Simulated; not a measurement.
# S_Cd in CdS (P6_3mc), charge +2, part 2 of 2

One charge state (+2) of a antisite in CdS (P6_3mc), run in a cell of 72 host atoms with 1 Cd taken out and 1 S put in.

Plane-wave PAW DFT, r2SCAN; relaxation and single points of a defect supercell at fixed charge in a uniform background.

So far: Set-up; Geometry, r2SCAN.

## (2) Geometry, r2SCAN (continued)

Level of this step: plane-wave PAW DFT, r2SCAN; relaxation of all atoms of a defect supercell at fixed charge in a uniform background; PAW set soft_1.

Relaxation path:

| step | energy less that of the first step (eV) | largest force component (eV/Å) |
| --- | --- | --- |
| 1 | 0.0000 | 0.9118 |
| 2 | -1.1814 | 0.4341 |
| 3 | -1.2599 | 0.6039 |
| 4 | -1.4535 | 0.5021 |
| 5 | -1.4107 | 1.7646 |
| 6 | -1.5973 | 0.3483 |
| 7 | -1.6351 | 0.1192 |
| 8 | -1.6401 | 0.0791 |
| 9 | -1.6416 | 0.1209 |
| 10 | -1.6454 | 0.0323 |
| 11 | -1.6462 | 0.0674 |
| 12 | -1.6479 | 0.0269 |
| 13 | -1.6484 | 0.0210 |
| 14 | -1.6491 | 0.0283 |
| 15 | -1.6536 | 0.0818 |
| 16 | -1.6590 | 0.0569 |
| 17 | -1.6569 | 0.0871 |
| 18 | -1.6618 | 0.0271 |
| 19 | -1.6624 | 0.0126 |

Relaxation steps 5, 17 were tried and not accepted.

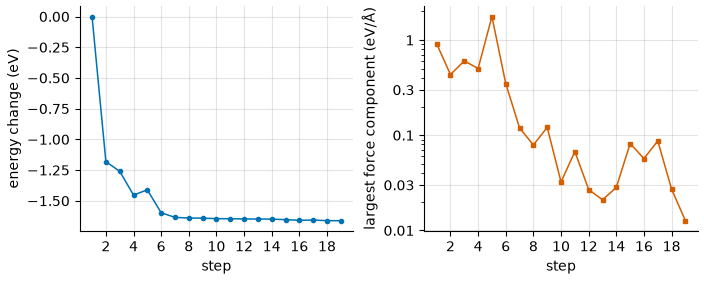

Energy and largest force along the relaxation.

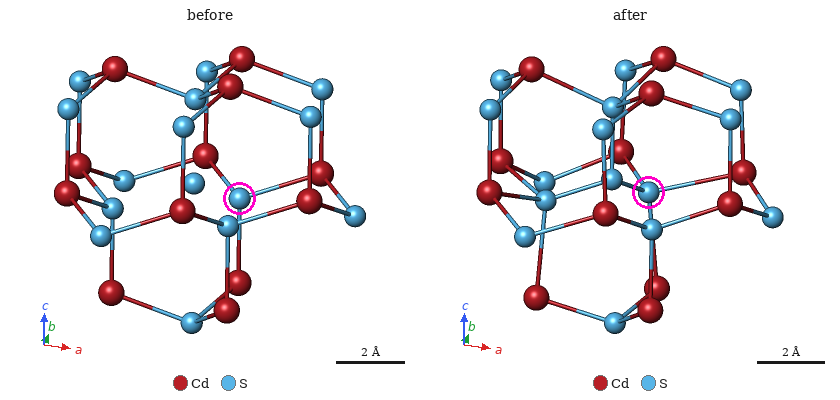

Before and after: the atoms that start within 5 Å of the centre. S43, which moves most, is ringed if it is among them.

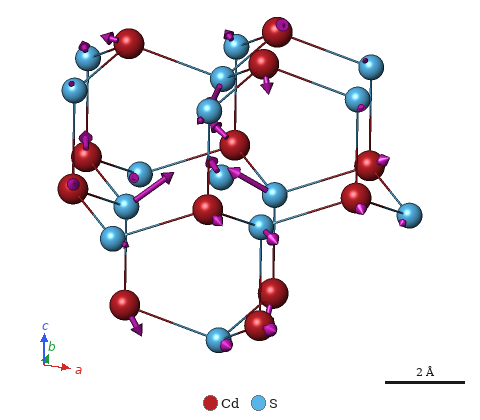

Displacements in the relaxation from the typed sites near the centre, exaggerated, the mean shift taken out; the longest in the cell stands for 0.44 Å.

The atoms that moved most (Å, from the sites as typed, ahead of the random displacement, the mean shift of all atoms taken out):

| atom | dx | dy | dz | length |
| --- | --- | --- | --- | --- |
| S43 | -0.188 | -0.325 | 0.222 | 0.436 |
| S11 | 0.186 | 0.322 | 0.223 | 0.433 |
| S40 | -0.181 | 0.103 | -0.250 | 0.325 |
| S35 | 0.210 | -0.118 | -0.065 | 0.249 |
| Cd46 | -0.205 | 0.028 | 0.119 | 0.238 |
| Cd14 | -0.124 | 0.165 | 0.118 | 0.238 |
| S38 | -0.176 | 0.102 | 0.097 | 0.226 |
| Cd33 | 0.191 | -0.110 | 0.006 | 0.220 |

The largest force component ends at 0.0126 eV/Å, within the tolerance of 0.02 eV/Å. The energy fell by 1.66 eV, counted from the randomly displaced start.

Neighbours of S38 at the end:

| atom | distance (Å) |
| --- | --- |
| S43 | 2.101 |
| S11 | 2.103 |
| S40 | 2.203 |
| S35 | 3.018 |
| Cd14 | 4.112 |
| Cd46 | 4.115 |
| Cd37 | 4.123 |
| Cd13 | 4.128 |
| Cd45 | 4.131 |

Among the atoms that came to bonding distance: S11–S38 2.10 Å (from 2.54); S40–S38 2.20 Å (from 2.55); S43–S38 2.10 Å (from 2.54).

## (3) Single point on the relaxed structure

The relaxed structure is kept and the sampling changed to a 2×2×2 shifted mesh. This run also reports how far each state near the gap is spread.

The sampling is now a 2×2×2 shifted mesh.

qp2.point/input.yaml reads:

```yaml
crystal:
  checkpoint: "../qp2.relax.run"
  host: checkpoint
total_charge: 2
basis:
  ecutwfc: 500
  xc_grid: 2
hamiltonian:
  xc: r2scan
  pseudopotentials: { kind: paw, paw: { folder: soft_1 } }
kpoints:
  mp_grid: { grid: [2, 2, 2], shift: [0.5, 0.5, 0.5] }
scf:
  occupations: { method: fermi_dirac, width: 0.01 }
  max_iter: 80
output:
  forces: true
  eigenvalues: true
  charged_corrections:
    epsilon: [6.29, 6.29, 6.38]
    static_epsilon: [9.82, 9.82, 10.49]
    defect_position: [0.444444, 0.555556, 0.500053]
  eigenstates: { localisation: true }
  populations: true
  band_densities: [{ bands: [v1, v1] }, { bands: [c1, c1] }]
  write_density: true
  write_potential: true
  volumetric_format: npy
  elf: true
checkpoint:
  read: "../qp2.relax.run"
  write: "../qp2.point.run"
  compress: false
  write_wavefunctions: false
  write_every: 100000
```

Started as:

```bash
dft run input.yaml --threads 6 --pin off --max-ram 37683MiB --backend cuda --events-out ev --progress --plain --runs-dir out
```

Numbers of over 12 decimals in the logs are rounded to 6 here.

Output:

```text
[...]
crystal.checkpoint: the structure is that of <dir>, a `relax` run, at its step 19: its result, under r2scan at a charge of 2 e; 72 atoms read, 0 with a starting moment; crystal.structure_sha256 for this input is
[...]
GPU FFT provider: cuFFT
GPU libraries: cuBLAS 13.8.2, cuFFT 12.4.0, cuSOLVER 12.3.4
Crystal: 72 atoms, lattice volume = 1829.072 Å³
Basis set: ecut = 500 eV, 46549 PW (Γ), exchange–correlation on 192×192×200 points (8 copies of the dense FFT grid, shifted against one another)
Bands: 552, of which v1, the nominal top of the filled ones, is band 460 counted from 1 (459 counted from 0)
Symmetry: 1 space group operations
[...]
k-points: 4 of 8 (time reversal used)
[...]
Stability of the state it starts from, as read at its close in the unpolarized treatment: not read negative (Ritz values of 1 − χ₀K, real part plus size of imaginary part, from 0.98 to 1.2, by its mixing steps under no symmetry)
[...]
GPU buffer pool allocated for 921600 grid points (all kernels)
[...]
SCF iter   7: F=-322971.404114 eV  HF=-322971.404114 eV  |F-HF|=2.10e-9  |Δ(HF+E_count)|=   9.02e-9  Δρ=7.89e-7  dr2=1.67e-8  dr2_τ=9.89e-10  ethr=1.09e-11  ⟨swp⟩=17.0  Hψ=26083  notcnv=0
SCF 1 converged in 7 iterations: F = -322971.404114 eV  dr2 = 1.67e-8
[...]
SCF converged after 7 iterations
Free energy (F): -322971.404114 eV
[...]
Internal energy: -322971.404114 eV  (E = F + TS)
E sigma→0 (E₀):  -322971.404114 eV
Fermi energy:    6.815443 eV
[...]
--- Forces (eV/Å), atoms counted from 1 ---
  atom   1  Cd    -0.01753316     0.00872341     0.01806942
  atom   2  Cd     0.01662913    -0.00520699     0.01308920
  [... 3 atoms left out ...]
  atom   6  Cd     0.01116089    -0.01932394     0.01022651
  [... 2 atoms left out ...]
  atom   9  Cd    -0.01603350     0.01414632     0.02078957
  [... 1 atom left out ...]
  atom  11  S     -0.01122810     0.00289705     0.00433668
  [... 23 atoms left out ...]
  atom  35  S     -0.00729735    -0.00664089    -0.01252808
  atom  36  S      0.01988590    -0.00834851    -0.03677919
  atom  37  Cd    -0.01859978     0.00858794     0.01772500
  atom  38  S     -0.00011546    -0.00300797     0.01918662
  [... 1 atom left out ...]
  atom  40  S      0.01562192     0.00087931    -0.04755614
  [... 2 atoms left out ...]
  atom  43  S     -0.00449058     0.00996426     0.00659245
  [... 26 atoms left out ...]
  atom  70  Cd     0.01984539    -0.00026699     0.01284299
  [... 2 atoms left out ...]
  max |Σ_I F_I| component: 1.06e-2 eV/Å
[...]
F Makov-Payne    = n/a  (the rows are of the electrons' constant alone; dft place-levels tells what screens the charge)
[...]
--- Band table (eV) ---
[...]
[... further k-points left out ...]
--- Löwdin populations: 72 sites ---
  site symbol       q [e]
     0     Cd     18.6916
     1     Cd     18.6982
  [... 3 atoms left out ...]
     5     Cd     18.7134
  [... 2 atoms left out ...]
     8     Cd     18.7118
  [... 1 atom left out ...]
    10      S      6.5310
  [... 23 atoms left out ...]
    34      S      7.0553
    35      S      7.0844
    36     Cd     18.7072
    37      S      5.3830
  [... 1 atom left out ...]
    39      S      6.6018
  [... 2 atoms left out ...]
    42      S      6.5290
  [... 26 atoms left out ...]
    69     Cd     18.7136
  [... 2 atoms left out ...]
  spilling = 0.006987 (of n_electrons = 920.000000)
--- Band densities, each state counted as filled ---
  window                                       electrons  max residual (eV)  cut levels
  bands: [v1, v1]                               2.000000             1.8e-9           0
  bands: [c1, c1]                               2.000000             1.3e-4           0
```

The job ended after 20 s (1 × NVIDIA H100 80GB HBM3 with 6 threads of AMD EPYC 7R13 (Zen 3), shared host; peak memory 4.3 GiB; 84 s of CPU time).

Under r2SCAN at a 2×2×2 shifted mesh the largest force component on this structure is 0.05 eV/Å.

From eigenstates.tsv, first k-point; energies on the run's zero. The participation number counts the atoms that a state is spread over, of 72; bands count from 0.

| spin | band | energy (eV) | occupation | participation | largest share on | share |
| --- | --- | --- | --- | --- | --- | --- |
| both | 454 | 5.784 | 2.00 | 40.1 | S23 | 0.06 |
| both | 455 | 5.828 | 2.00 | 43.7 | S39 | 0.05 |
| both | 456 | 5.905 | 2.00 | 34.3 | S35 | 0.07 |
| both | 457 | 5.981 | 2.00 | 42.6 | S35 | 0.05 |
| both | 458 | 6.018 | 2.00 | 39.8 | S55 | 0.05 |
| both | 459 | 6.229 | 2.00 | 4.3 | S35 | 0.46 |
| both | 460 | 7.473 | 0.00 | 6.3 | S38 | 0.26 |
| both | 461 | 8.427 | 0.00 | 6.0 | S38 | 0.33 |
| both | 462 | 8.499 | 0.00 | 7.1 | S38 | 0.30 |
| both | 463 | 8.936 | 0.00 | 65.3 | Cd70 | 0.03 |
| both | 464 | 9.436 | 0.00 | 44.7 | Cd6 | 0.06 |

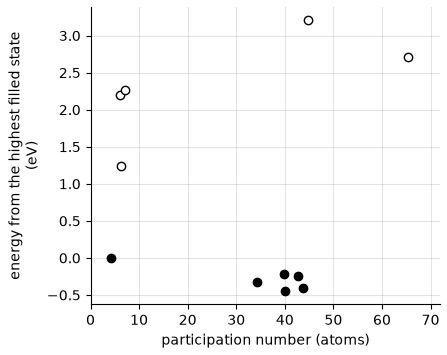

States next to the filling edge at the first k-point: energy against spread. Filled marks are occupied, open marks empty.

Under r2SCAN at the first k-point of a 2×2×2 shifted mesh, the highest filled state is spread over 4 of 72 atoms, and the lowest empty one, 1.24 eV above it, is spread over 6 of 72 atoms.

Valence electrons by atom (Löwdin), nearest atoms first, with the excess over far atoms of the same element, which can also hold differences between inequivalent host sites (the log counts sites from 0):

| atom | distance from the centre (Å) | electrons | excess |
| --- | --- | --- | --- |
| S38 | 0.23 | 5.383 | -1.714 |
| S43 | 2.17 | 6.529 | -0.568 |
| S11 | 2.18 | 6.531 | -0.566 |
| S40 | 2.32 | 6.602 | -0.495 |
| S35 | 2.79 | 7.055 | -0.042 |
| Cd37 | 4.08 | 18.707 | 0.012 |
| Cd70 | 4.22 | 18.714 | 0.018 |
| Cd6 | 4.22 | 18.713 | 0.018 |

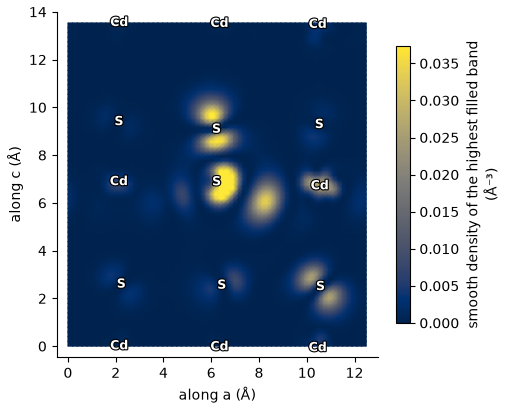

Smooth density of the highest filled band in the ac plane at fractional y = 0.556, through the centre, with atoms of Cd and S within 0.45 Å of it.

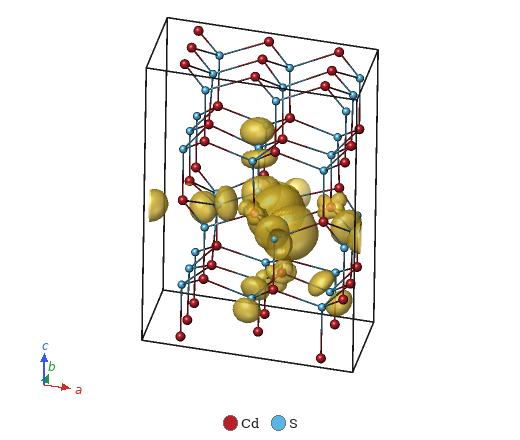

Surface of smooth density of the highest filled band = 0.0068 Å⁻³, which holds about 70 % of the integral of its size.

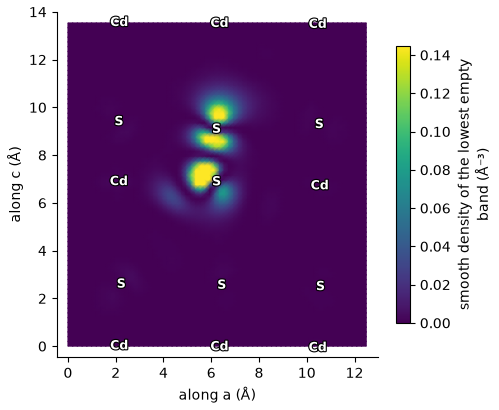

Smooth density of the lowest empty band in the ac plane at fractional y = 0.556, through the centre, with atoms of Cd and S within 0.45 Å of it.

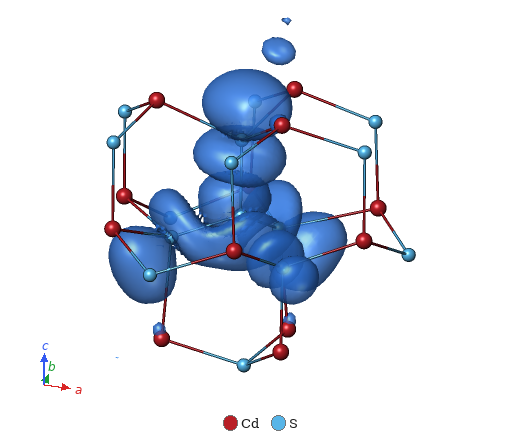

Surface of smooth density of the lowest empty band = 0.0083 Å⁻³, which holds about 70 % of the integral of its size. Atoms within 5.5 Å of the centre are drawn.

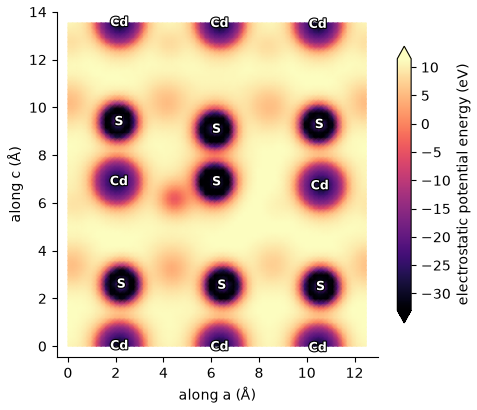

Electrostatic potential energy in the ac plane at fractional y = 0.556, through the centre, with atoms of Cd and S within 0.45 Å of it. With pseudopotentials it is smooth inside the atoms' cores, unlike the true potential.

From the caveats of place-levels on the r2SCAN run of this state at a 2×2×2 shifted mesh, each cut to its opening words:

- charge +2: it parts from the run at its places by a charge that spreads by about 2.4 Å along one vector (2.3 Å or more is wide), by its potential at epsilon [6.29, 6.29, [...]

## (4) What came out

| Quantity | Value |
| --- | --- |
| charge | +2 |
| total moment | none, the run has no spin polarisation |
| energy gained in the first finished relaxation of this state as set up | 1.66 eV, from the randomly displaced start |
| largest displacement from the ideal sites | 0.44 Å |
| neighbours of S38 | S 2.10, S 2.10, S 2.20, S 3.02, Cd 4.11, Cd 4.11, Cd 4.12, Cd 4.13, Cd 4.13 Å |
| move of S38 off its site | 0.23 Å |
| highest filled state at the first k-point | spread over 4 of 72 atoms |
| lowest empty state at the first k-point | 1.24 eV above it, spread over 6 of 72 atoms |

**Reading.** At charge +2 the cell relaxes by 1.66 eV from its start (a figure that depends in part on that start) in its first finished relaxation; after the last one (r2SCAN) atoms stand up to 0.44 Å from the ideal sites; at the first k-point the highest filled state is spread over 4 of 72 atoms and the lowest empty one lies 1.24 eV above it. place-levels (r2SCAN) holds charge +2 at 0 μB, and puts (+2/+1) at -0.11 eV above the valence top, with a gap of 1.63 eV. The energy fell by 1.662 eV from the randomly displaced start; against the sites as typed, S43 ends farthest off, by 0.44 Å, once the mean shift is taken out. Against a neutral run at the same places, place-levels reads the difference in charge as wide (2.41 Å where it is widest against the cell, wide from 2.34 Å); the carrier so read can be that of either run. Limits: r2SCAN makes the gap too small and tends to spread out bound carriers; spin–orbit coupling, which can matter with heavy atoms, is left out.

[Logs are printed without paths, hosts, clocks, repeated set-up lines and the standing remarks that a program may print on its own settings, such as how far it seeks lower states.]

[Hosts, paths, dates, database ids (printed as entryN), source tags and the programs' standing remarks are cut or masked in the printed files.]

[A defect's name tells the site on which it was built; relaxed atoms can leave that site.]

[For some hosts the program warned that the k-mesh of the response run may be too coarse for force constants and the static dielectric constant; such warnings are not shown here.]
